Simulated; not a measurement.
# Atomic motion in the optical modes of SnS₂

SnS₂ in the tetragonal space group I4̄2d, with a = 5.778 Å and c = 9.964 Å. The arrows show how the atoms move in two of the vibrations at the zone centre; half a period later all arrows turn round. Modes computed with PBEsol by linear response (a plane-wave cutoff of 420 eV and 6 × 6 × 6 k-points), at the computed lattice constants.

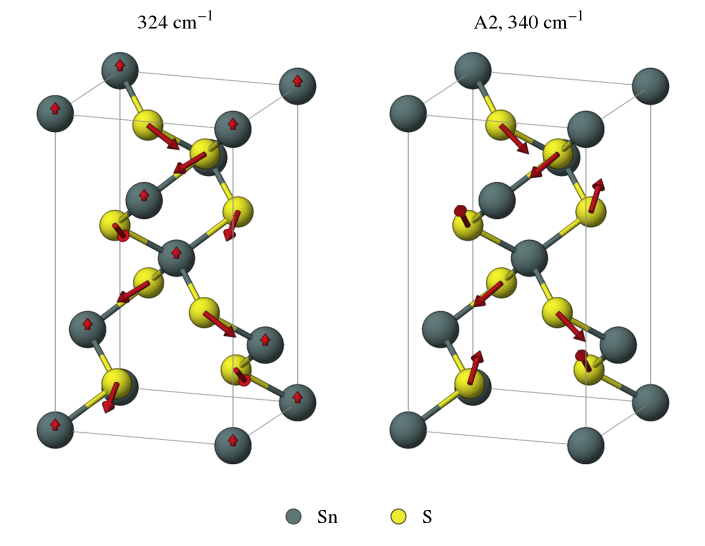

The mode at 324 cm⁻¹: S has 86 % of the kinetic energy. The A2 mode at 340 cm⁻¹: the Sn atoms stay at rest and the S atoms move.

This is not the usual form of SnS₂, which has the space group P3̄m1.

Cost of the run (DFPT phonons, PBEsol, SnS2, 6 atoms, k-mesh 6×6×6, cutoff 420 eV): 48 s of wall time on 8 threads of Intel Xeon at 2.60GHz (Ice Lake), shared host.
